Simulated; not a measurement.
**The hydrogen on a lattice site H_F in MgF2 (P4_2/mnm) at charge −1**

Aim: the structure, spin and electronic states of H_F in MgF2 (P4_2/mnm) with charge −1. The model is a cell of 72 host atoms with 1 F taken out and 1 H put in.

Program: an electronic-structure code. Level of theory: plane-wave PAW DFT, PBEsol and r2SCAN; relaxation and single points of a defect supercell at fixed charge in a uniform background. Results are calculated unless marked as measured.

## 1. The structure

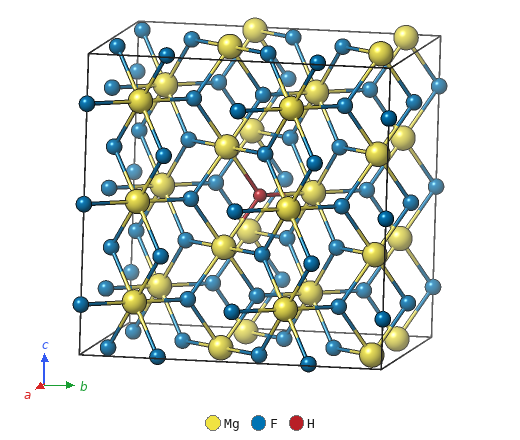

The starting structure, seen slightly off an axis (magnesium yellow, fluorine blue, hydrogen red). Bonds to atoms that aren't drawn are left out. Some periodic images of atoms are drawn too.

The cell holds 72 atoms: 24 Mg, 47 F and 1 H. Cell: a = 9.279 Å, b = 9.279 Å, c = 9.191 Å, α = 90.0°, β = 90.0°, γ = 90.0°. It derives from MgF2 (space group P4_2/mnm). Nearest the centre at fractional (0.402, 0.598, 0.500): H28 at 0.00 Å, Mg25 at 1.99 Å, Mg62 at 2.00 Å, Mg68 at 2.00 Å, F48 at 2.58 Å, F29 at 2.82 Å, F15 at 2.82 Å, F35 at 2.82 Å. The cell carries charge −1.

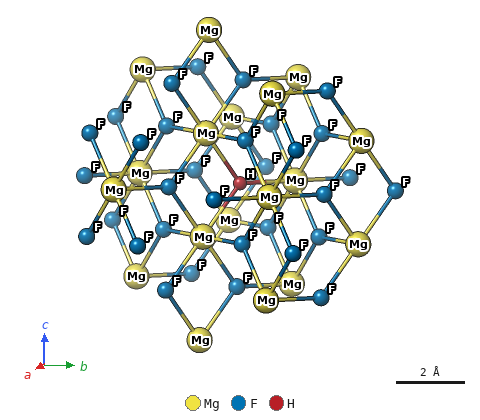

The atoms within 5 Å of the centre.

Known beforehand: the electronic dielectric constant, (2.03, 2.03, 2.06), and the static one, (5.73, 5.73, 4.84), from a response run on this crystal (DFPT, PBEsol) at that run's own cell.

The cell's shortest repeat is 9.2 Å.

The total moment is held at 1 μB.

## 2. Geometry, PBEsol

Each atom starts 0.05 Å or so off its site in a random direction: a symmetric start keeps its symmetry, and would miss off-centre moves and Jahn–Teller distortions. Forces are taken at one point at (¼, ¼, ¼). The cell holds 1 electron more than the neutral one, with a uniform background that keeps it neutral on the whole. The electron count is odd, so at least one spin is unpaired; this run locks the moment at 1 μB.

qm1_M1.relax/input.yaml

```yaml
crystal:
  lattice:
    - [9.27873723, 0.0, 0.0]
    - [0.0, 9.27873723, 0.0]
    - [0.0, 0.0, 9.19092355]
  atoms:
    - { symbol: Mg, position: [0.25, 0.25, 0.16666667] }
    - { symbol: Mg, position: [0.0, 0.0, 0.0] }
    - { symbol: F, position: [0.34826869, 0.34826869, 0.0] }
    - { symbol: F, position: [0.40173131, 0.09826869, 0.16666667] }
    - { symbol: F, position: [0.15173131, 0.15173131, 0.0] }
    - { symbol: F, position: [0.09826869, 0.40173131, 0.16666667] }
    - { symbol: Mg, position: [0.25, 0.25, 0.5] }
    - { symbol: Mg, position: [0.0, 0.0, 0.33333333] }
    - { symbol: F, position: [0.34826869, 0.34826869, 0.33333333] }
    - { symbol: F, position: [0.40173131, 0.09826869, 0.5] }
    - { symbol: F, position: [0.15173131, 0.15173131, 0.33333333] }
    - { symbol: F, position: [0.09826869, 0.40173131, 0.5] }
    - { symbol: Mg, position: [0.25, 0.25, 0.83333333] }
    - { symbol: Mg, position: [0.0, 0.0, 0.66666667] }
    - { symbol: F, position: [0.34826869, 0.34826869, 0.66666667] }
    - { symbol: F, position: [0.40173131, 0.09826869, 0.83333333] }
    - { symbol: F, position: [0.15173131, 0.15173131, 0.66666667] }
    - { symbol: F, position: [0.09826869, 0.40173131, 0.83333333] }
    - { symbol: Mg, position: [0.25, 0.75, 0.16666667] }
    - { symbol: Mg, position: [0.0, 0.5, 0.0] }
    - { symbol: F, position: [0.34826869, 0.84826869, 0.0] }
    - { symbol: F, position: [0.40173131, 0.59826869, 0.16666667] }
    - { symbol: F, position: [0.15173131, 0.65173131, 0.0] }
    - { symbol: F, position: [0.09826869, 0.90173131, 0.16666667] }
    - { symbol: Mg, position: [0.25, 0.75, 0.5] }
    - { symbol: Mg, position: [0.0, 0.5, 0.33333333] }
    - { symbol: F, position: [0.34826869, 0.84826869, 0.33333333] }
    - { symbol: H, position: [0.40173131, 0.59826869, 0.5] }
    - { symbol: F, position: [0.15173131, 0.65173131, 0.33333333] }
    - { symbol: F, position: [0.09826869, 0.90173131, 0.5] }
    - { symbol: Mg, position: [0.25, 0.75, 0.83333333] }
    - { symbol: Mg, position: [0.0, 0.5, 0.66666667] }
    - { symbol: F, position: [0.34826869, 0.84826869, 0.66666667] }
    - { symbol: F, position: [0.40173131, 0.59826869, 0.83333333] }
    - { symbol: F, position: [0.15173131, 0.65173131, 0.66666667] }
    - { symbol: F, position: [0.09826869, 0.90173131, 0.83333333] }
    - { symbol: Mg, position: [0.75, 0.25, 0.16666667] }
    - { symbol: Mg, position: [0.5, 0.0, 0.0] }
    - { symbol: F, position: [0.84826869, 0.34826869, 0.0] }
    - { symbol: F, position: [0.90173131, 0.09826869, 0.16666667] }
    - { symbol: F, position: [0.65173131, 0.15173131, 0.0] }
    - { symbol: F, position: [0.59826869, 0.40173131, 0.16666667] }
    - { symbol: Mg, position: [0.75, 0.25, 0.5] }
    - { symbol: Mg, position: [0.5, 0.0, 0.33333333] }
    - { symbol: F, position: [0.84826869, 0.34826869, 0.33333333] }
    - { symbol: F, position: [0.90173131, 0.09826869, 0.5] }
    - { symbol: F, position: [0.65173131, 0.15173131, 0.33333333] }
    - { symbol: F, position: [0.59826869, 0.40173131, 0.5] }
    - { symbol: Mg, position: [0.75, 0.25, 0.83333333] }
    - { symbol: Mg, position: [0.5, 0.0, 0.66666667] }
    - { symbol: F, position: [0.84826869, 0.34826869, 0.66666667] }
    - { symbol: F, position: [0.90173131, 0.09826869, 0.83333333] }
    - { symbol: F, position: [0.65173131, 0.15173131, 0.66666667] }
    - { symbol: F, position: [0.59826869, 0.40173131, 0.83333333] }
    - { symbol: Mg, position: [0.75, 0.75, 0.16666667] }
    - { symbol: Mg, position: [0.5, 0.5, 0.0] }
    - { symbol: F, position: [0.84826869, 0.84826869, 0.0] }
    - { symbol: F, position: [0.90173131, 0.59826869, 0.16666667] }
    - { symbol: F, position: [0.65173131, 0.65173131, 0.0] }
    - { symbol: F, position: [0.59826869, 0.90173131, 0.16666667] }
    - { symbol: Mg, position: [0.75, 0.75, 0.5] }
    - { symbol: Mg, position: [0.5, 0.5, 0.33333333] }
    - { symbol: F, position: [0.84826869, 0.84826869, 0.33333333] }
    - { symbol: F, position: [0.90173131, 0.59826869, 0.5] }
    - { symbol: F, position: [0.65173131, 0.65173131, 0.33333333] }
    - { symbol: F, position: [0.59826869, 0.90173131, 0.5] }
    - { symbol: Mg, position: [0.75, 0.75, 0.83333333] }
    - { symbol: Mg, position: [0.5, 0.5, 0.66666667] }
    - { symbol: F, position: [0.84826869, 0.84826869, 0.66666667] }
    - { symbol: F, position: [0.90173131, 0.59826869, 0.83333333] }
    - { symbol: F, position: [0.65173131, 0.65173131, 0.66666667] }
    - { symbol: F, position: [0.59826869, 0.90173131, 0.83333333] }
  host:
    repeats: [2, 2, 3]
    atoms:
      - { symbol: Mg, position: [0.5, 0.5, 0.5] }
      - { symbol: Mg, position: [0.0, 0.0, 0.0] }
      - { symbol: F, position: [0.69653738, 0.69653738, 0.0] }
      - { symbol: F, position: [0.80346262, 0.19653738, 0.5] }
      - { symbol: F, position: [0.30346262, 0.30346262, 0.0] }
      - { symbol: F, position: [0.19653738, 0.80346262, 0.5] }
total_charge: -1
basis:
  ecutwfc: 420
  xc_grid: 2
hamiltonian:
  xc: pbesol
  pseudopotentials: { kind: paw, paw: { folder: soft_1 }, xc_functional: pbe }
kpoints:
  mp_grid: { grid: [1, 1, 1], shift: [0.25, 0.25, 0.25] }
magnetization:
  spin_polarized: true
  initial_magnetization: 1
  spin_locking: { lock_magnetization: hard }
scf:
  occupations: { method: fixed }
  max_iter: 60
output:
  forces: true
  charged_corrections:
    epsilon: [2.03, 2.03, 2.06]
    static_epsilon: [5.73, 5.73, 4.84]
    defect_position: [0.401731, 0.598269, 0.5]
relax:
  f_tol: 0.02
  max_steps: 80
  random_displacement: { amplitude: 0.05, seed: 6460 }
checkpoint:
  write: "../qm1_M1.relax.run"
  compress: false
  write_wavefunctions: true
  write_every: 100000
```

Launch:

```
$ dft run input.yaml --threads 4 --pin off --max-ram 7536MiB --backend cpu --events-out ev --progress --plain --runs-dir out
```

Numbers of over 12 decimals in the logs are rounded to 6 here.

The log of the run:

```text
[... repeated set-up lines and file paths are left out, and long positions are rounded to six places ...]
Engine: dft, aarch64-unknown-linux-gnu
Pseudopotentials: kind: paw
Pseudopotential: Mg, paw, valence charge 10, recommended cutoff 420 eV (normal), soft_1/Mg.paw
Pseudopotential: F, paw, valence charge 7, recommended cutoff 420 eV (normal), soft_1/F.paw
Pseudopotential: H, paw, valence charge 1, recommended cutoff 420 eV (normal), soft_1/H.paw
Functional definition: PBEsol
  exchange = pbesol_x
  correlation = pbesol_c
Crystal: 72 atoms, lattice volume = 791.292 Å³
Basis set: ecut = 420 eV, 15483 PW (Γ), exchange–correlation on 128×128×128 points (8 copies of the dense FFT grid, shifted against one another)
Bands: 358, of which v1, the nominal top of the filled ones, is band 286 counted from 1 (285 counted from 0)
Symmetry: 1 space group operations
k-points: 1
Non-local potential: Mg, projectors of the file, l = 0: 3, l = 1: 2, l = 2: 1
Non-local potential: F, projectors of the file, l = 0: 2, l = 1: 2, l = 2: 1
Non-local potential: H, projectors of the file, l = 0: 2, l = 1: 1
PAW form: soft (Blöchl's): semilocal exchange-correlation on the pseudo side does not see the compensation charge
PAW frozen core: Mg, regenerated for the run's functional, and the local potential with it (the file was generated under x = pbe(κ = 0.804, μ = 0.219515), c = pbe(β = 0.066725))
PAW frozen core: F, regenerated for the run's functional, and the local potential with it (the file was generated under x = pbe(κ = 0.804, μ = 0.219515), c = pbe(β = 0.066725))
PAW one-centre angular grid: Mg, 110 points (default); XC on 64 Gauss nodes
PAW one-centre angular grid: F, 110 points (default); XC on 64 Gauss nodes
PAW one-centre angular grid: H, 110 points (default); XC on 64 Gauss nodes
Initial density: superposition of atomic densities (chi_scale 0.1, normalization cell, long waves kept (reshape's long-wave potential 0.47 eV rms))
Starting moments: Σ|m| = 1 μB on 72 of 72 sites
Initial wavefunctions: pseudopotential atomic-orbital guess
Functional: x = pbesol(κ = 0.804, μ = 0.123457), c = pbesol(β = 0.046)
SCF iter   1: F=—  HF=-83661.936371 eV  |F-HF|=—  |Δ(HF+E_count)|=         —  Δρ=6.08e-2 (↑6.02e-2 ↓6.08e-2)  dr2=8.57e1  dr2_m=6.47e-2  M=1.000 μB ∫|m|=1.017 μB  β_m=0.30  ethr=3.10e-3  ⟨swp⟩=5.0  Hψ=2131  notcnv=0  defer=140
preconditioner: auto → Resta (q_TF=auto, 2.584 Å⁻¹)  ε∞=3.7  [insulator: Δε(μ)=0.150 eV  Ē_g=13.586 eV  n_scr=250 (ndim 8)  ℏωp=22.3 eV  f_vac=0.002  ε∞_Penn≈3.7]
spin=Collinear: Resta preconditioning applied to the charge; magnetization (m = ρ↑ − ρ↓) channel mixes plain (no charge-response kernel on spin).
SCF iter   2: F=—  HF=-83642.968731 eV  |F-HF|=—  |Δ(HF+E_count)|=    1.90e1  Δρ=3.49e-2 (↑3.37e-2 ↓3.49e-2)  dr2=3.11e1  dr2_m=9.15e-3  M=1.000 μB ∫|m|=1.004 μB  β_m=0.48  ethr=3.10e-3  ⟨swp⟩=3.0  Hψ=1303  notcnv=0  defer=136
SCF iter   3: F=—  HF=-83634.597521 eV  |F-HF|=—  |Δ(HF+E_count)|=    8.37e0  Δρ=1.12e-2 (↑1.08e-2 ↓1.12e-2)  dr2=4.78e0  dr2_m=1.60e-3  M=1.000 μB ∫|m|=1.013 μB  β_m=0.64  ethr=3.10e-3  ⟨swp⟩=3.0  Hψ=1303  notcnv=0  defer=141
SCF iter   4: F=—  HF=-83633.300186 eV  |F-HF|=—  |Δ(HF+E_count)|=    1.30e0  Δρ=2.61e-3 (↑2.59e-3 ↓2.61e-3)  dr2=2.45e-1  dr2_m=1.29e-4  M=1.000 μB ∫|m|=1.018 μB  β_m=0.73  ethr=8.37e-4  ⟨swp⟩=3.5  Hψ=1239  notcnv=0  defer=138
SCF iter   5: F=—  HF=-83633.290623 eV  |F-HF|=—  |Δ(HF+E_count)|=   9.56e-3  Δρ=1.26e-3 (↑1.26e-3 ↓1.25e-3)  dr2=3.59e-2  dr2_m=1.37e-5  M=1.000 μB ∫|m|=1.020 μB  β_m=0.76  ethr=4.29e-5  ⟨swp⟩=2.0  Hψ=1049  notcnv=0  defer=141
SCF iter   6: F=—  HF=-83633.297855 eV  |F-HF|=—  |Δ(HF+E_count)|=   7.23e-3  Δρ=5.90e-4 (↑5.73e-4 ↓5.90e-4)  dr2=7.22e-3  dr2_m=5.70e-6  M=1.000 μB ∫|m|=1.020 μB  β_m=0.75  ethr=6.28e-6  ⟨swp⟩=3.0  Hψ=970  notcnv=0  defer=141
SCF iter   7: F=—  HF=-83633.301619 eV  |F-HF|=—  |Δ(HF+E_count)|=   3.76e-3  Δρ=1.03e-4 (↑1.03e-4 ↓9.73e-5)  dr2=2.65e-4  dr2_m=1.12e-6  M=1.000 μB ∫|m|=1.019 μB  β_m=0.88  ethr=1.27e-6  ⟨swp⟩=2.0  Hψ=967  notcnv=0  defer=141
SCF iter   8: F=—  HF=-83633.301997 eV  |F-HF|=—  |Δ(HF+E_count)|=   3.78e-4  Δρ=3.57e-5 (↑3.57e-5 ↓3.55e-5)  dr2=2.38e-5  dr2_m=3.94e-8  M=1.000 μB ∫|m|=1.019 μB  β_m=0.82  ethr=4.64e-8  ⟨swp⟩=2.0  Hψ=1107  notcnv=0  defer=141
SCF iter   9: F=-83633.302000 eV  HF=-83633.302001 eV  |F-HF|=1.55e-7  |Δ(HF+E_count)|=   3.89e-6  Δρ=1.44e-5 (↑1.44e-5 ↓1.38e-5)  dr2=4.07e-6  dr2_m=6.73e-9  M=1.000 μB ∫|m|=1.019 μB  ethr=1.75e-9  ⟨swp⟩=3.5  Hψ=1867  notcnv=0
SCF 1 converged in 9 iterations: F = -83633.302000 eV  dr2 = 4.07e-6
  greatest PAW one-centre occupation: 1.000 electrons in one spin orbital (limit 2), on the Mg atom at site 1 (counted from 0), in its partial waves of l = 0
relax step   1: F+E_penalty+E_count = -83633.30200050 eV  Δ(F+E_penalty+E_count) = +0.000e0 eV  max|allowed force component| = 7.801e-1 eV/Å  Δτ_max = 0.0000 Å  (9 SCF iters, dr2 threshold 1.00e-5 eV, accepted)
[... the SCF cycles and remarks between the steps are left out from here to the last step ...]
relax step   2: F+E_penalty+E_count = -83633.65669623 eV  Δ(F+E_penalty+E_count) = -3.547e-1 eV  max|allowed force component| = 5.542e-1 eV/Å  Δτ_max = 0.0725 Å  (5 SCF iters, dr2 threshold 3.80e-5 eV, accepted)
relax step   3: F+E_penalty+E_count = -83634.01603100 eV  Δ(F+E_penalty+E_count) = -3.593e-1 eV  max|allowed force component| = 2.932e-2 eV/Å  Δτ_max = 0.0754 Å  (6 SCF iters, dr2 threshold 1.92e-5 eV, accepted)
SCF iter   1: F=—  HF=-83634.015420 eV  |F-HF|=—  |Δ(HF+E_count)|=         —  Δρ=3.33e-4 (↑3.28e-4 ↓3.33e-4)  dr2=1.52e-3  dr2_m=1.48e-6  M=1.000 μB ∫|m|=1.018 μB  β_m=0.30  ethr=3.53e-6  ⟨swp⟩=5.5  Hψ=1435  notcnv=0  defer=141
SCF iter   2: F=—  HF=-83634.015257 eV  |F-HF|=—  |Δ(HF+E_count)|=   1.63e-4  Δρ=2.39e-4 (↑2.33e-4 ↓2.39e-4)  dr2=7.92e-4  dr2_m=8.86e-7  M=1.000 μB ∫|m|=1.018 μB  β_m=0.65  ethr=2.66e-7  ⟨swp⟩=1.0  Hψ=764  notcnv=0  defer=141
SCF iter   3: F=—  HF=-83634.015122 eV  |F-HF|=—  |Δ(HF+E_count)|=   1.35e-4  Δρ=1.90e-5 (↑1.83e-5 ↓1.90e-5)  dr2=6.47e-6  dr2_m=1.10e-7  M=1.000 μB ∫|m|=1.018 μB  β_m=0.68  ethr=1.39e-7  ⟨swp⟩=2.5  Hψ=1104  notcnv=0  defer=132
SCF iter   4: F=—  HF=-83634.016944 eV  |F-HF|=—  |Δ(HF+E_count)|=   1.82e-3  Δρ=9.50e-6 (↑8.33e-6 ↓9.50e-6)  dr2=1.33e-6  dr2_m=1.61e-8  M=1.000 μB ∫|m|=1.018 μB  β_m=0.70  ethr=1.13e-9  ⟨swp⟩=2.0  Hψ=1124  notcnv=0  defer=132
SCF iter   5: F=—  HF=-83634.016944 eV  |F-HF|=—  |Δ(HF+E_count)|=   2.10e-7  Δρ=2.09e-6 (↑2.09e-6 ↓2.02e-6)  dr2=1.11e-7  dr2_m=2.19e-10  M=1.000 μB ∫|m|=1.018 μB  β_m=0.78  ethr=2.32e-10  ⟨swp⟩=2.0  Hψ=1015  notcnv=0  defer=132
SCF iter   6: F=-83634.016944 eV  HF=-83634.016944 eV  |F-HF|=3.94e-9  |Δ(HF+E_count)|=   4.53e-8  Δρ=5.48e-7 (↑5.39e-7 ↓5.48e-7)  dr2=9.04e-9  dr2_m=5.28e-11  M=1.000 μB ∫|m|=1.018 μB  ethr=1.75e-11  ⟨swp⟩=3.0  Hψ=1866  notcnv=0
SCF 4 converged in 6 iterations: F = -83634.016944 eV  dr2 = 9.04e-9
relax step   4: F+E_penalty+E_count = -83634.01694416 eV  Δ(F+E_penalty+E_count) = -9.132e-4 eV  max|allowed force component| = 4.896e-3 eV/Å  Δτ_max = 0.0063 Å  (6 SCF iters, accepted)
NSCF: frozen V_eff on 1 k-points
the band table was solved once a step of the walk had ended and its energy, with any forces and stress, was formed, with the checks that follow a solve (2985 applications of the Hamiltonian). They found nothing against the state; [...]
SCF converged after 6 iterations
Stability checked in part: among states of this total moment the steps that led to this state did not find it unstable. No probe was made; neither looks for a lower state of another moment (fixed_total_moment; see scf.lower_state_search)
Magnetization: 1.0000 μB (286.0000 up, 285.0000 down)
Absolute magnetization: 1.0207 μB (∫|ρ↑−ρ↓|, with the PAW one-centre terms)
Spin contamination: 0.0002 ħ² per cell (⟨S²⟩ above its minimum at these occupations)
Per-site moments (μB) at R_I (Å): [(0.00441179, 0.820903), (0.0045615, 0.821128), (0.00239238, 0.820524), [... 69 left out ...]
Free energy (F): -83634.016944 eV
Harris-Foulkes:  -83634.016944 eV  (|F-HF|=3.94e-9)
Internal energy: -83634.016944 eV  (E = F + TS)
E sigma→0 (E₀):  -83634.016944 eV
Fermi energy:    9.591269 (↑ 9.591269, ↓ 3.633315) eV
--- Per-component energies (eV) ---
  E_band       = -9899.215655
  E_kinetic    = 11076.577026
  E_local      = -66198.891611  (includes V_loc(G=0)·N_el)
  E_nonlocal   = 8802.556064
  E_hartree    = 23174.356742
  E_xc         = -4249.385068
  E_vxc        = -5489.285015  (∫ρ·V_xc dr)
  E_paw        = -16276.655375  (= ΣΔE_a)
  E_vpaw       = -4438.918288  (= ΣTr[D̂ρ^β])
  E_aug_tail   = 0.029146  (compensation charges beyond the density's cutoff)
  E_ewald      = -39966.011369
  E_core_change = 3.407501  (= ΣΔE_core)
  E_smearing   = -0.000000  (= −TS)
  E_closure    = -0.000000  (closes the sum)
  E_deformation_potential = -12.757435  (in the stress; not in F)
  Σ components = -83634.016944   (vs F -83634.016944, Δ=0.00e0)
--- Forces (eV/Å), atoms counted from 1 ---
  atom   1  Mg     0.00023677    -0.00057969    -0.00290939
  atom   2  Mg     0.00009369     0.00026163    -0.00084829
  [... 12 atoms left out ...]
  atom  15  F      0.00215618     0.00443884    -0.00305785
  [... 9 atoms left out ...]
  atom  25  Mg    -0.00350913     0.00275523     0.00130752
  [... 2 atoms left out ...]
  atom  28  H      0.00043332    -0.00112615    -0.00050720
  atom  29  F      0.00372530     0.00185606     0.00270700
  [... 3 atoms left out ...]
  atom  33  F     -0.00037515    -0.00351747    -0.00418208
  [... 1 atom left out ...]
  atom  35  F      0.00352080     0.00080432    -0.00277245
  [... 12 atoms left out ...]
  atom  48  F     -0.00028047     0.00113172     0.00053799
  [... 13 atoms left out ...]
  atom  62  Mg     0.00019636    -0.00372291    -0.00327318
  [... 5 atoms left out ...]
  atom  68  Mg     0.00050978    -0.00047346     0.00434761
  [... 2 atoms left out ...]
  atom  71  F     -0.00274006    -0.00164805    -0.00392615
  [... 1 atom left out ...]
  max |Σ_I F_I| component: 4.55e-5 eV/Å
--- Charged-cell corrections in eV (Makov–Payne, q = -1.000 e, ε = [5.730, 5.730, 4.840]) ---
  F (periodic)     = -83634.016944  (uncorrected; the corrections below are reported, never added to it)
  E_corr1          = +0.406973  (monopole, q²α_M/2ε̄L, of the cell on which ε is isotropic)
  F Makov-Payne    = -83633.609971  (F + E_corr1; no measured alignment; for a localised charge, not one spread in a band: unchecked)
  no potential alignment in this run, which stands beside a crystal: run the host's input off dft write-host-input, and read the two finished runs by dft place-levels (neither reads a slab, a wire or a sheet, whose cell leaves a vacuum)
--- Band table (eV) ---
  k-point 0 ↑: bands = ["-68.4101", "-68.3598", "-68.3586", "-68.3393", [... 350 left out ...] "17.6375", "17.6676", "17.6873", "17.7341"]
  k-point 0 ↓: bands = ["-68.4083", "-68.3577", "-68.3566", "-68.3358", [... 350 left out ...] "17.6963", "17.7364", "17.7482", "17.7979"]
--- Relaxed structure (4 steps of the walk, 4 accepted, 0 SCFs on fresh bases) ---
  F+E_penalty+E_count = -83634.01694416 eV   max|allowed force component| = 4.896e-3 eV/Å
  atoms:
    - { symbol: Mg, position: [0.249645, 0.249382, 0.166388] }
    - { symbol: Mg, position: [-0.000286, -0.000515, -0.000262] }
    [... 12 atoms left out ...]
    - { symbol: F, position: [0.347386, 0.348928, 0.665675] }
    [... 9 atoms left out ...]
    - { symbol: Mg, position: [0.252126, 0.747078, 0.499726] }
    [... 2 atoms left out ...]
    - { symbol: H, position: [0.402421, 0.596873, 0.499756] }
    - { symbol: F, position: [0.153230, 0.649679, 0.333673] }
    [... 3 atoms left out ...]
    - { symbol: F, position: [0.349477, 0.846013, 0.665800] }
    [... 1 atom left out ...]
    - { symbol: F, position: [0.153418, 0.649385, 0.665815] }
    [... 12 atoms left out ...]
    - { symbol: F, position: [0.597120, 0.402062, 0.499722] }
    [... 13 atoms left out ...]
    - { symbol: Mg, position: [0.498261, 0.500800, 0.334236] }
    [... 5 atoms left out ...]
    - { symbol: Mg, position: [0.498463, 0.500936, 0.665236] }
    [... 2 atoms left out ...]
    - { symbol: F, position: [0.650691, 0.651611, 0.665795] }
    [... 1 atom left out ...]
```

Elapsed: 2.9 min, on 4 threads of Arm Neoverse N1, shared host; peak memory 3.1 GiB.

(Continued in part 2 of 3.)

[Logs are printed without paths, hosts, clocks, repeated set-up lines and the standing remarks that a program may print on its own settings, such as how far it seeks lower states.]

[Hosts, paths, dates, database ids (printed as entryN), source tags and the programs' standing remarks are cut or masked in the printed files.]

[A defect's name tells the site on which it was built; relaxed atoms can leave that site.]

[For some hosts the program warned that the k-mesh of the response run may be too coarse for force constants and the static dielectric constant; such warnings are not shown here.]
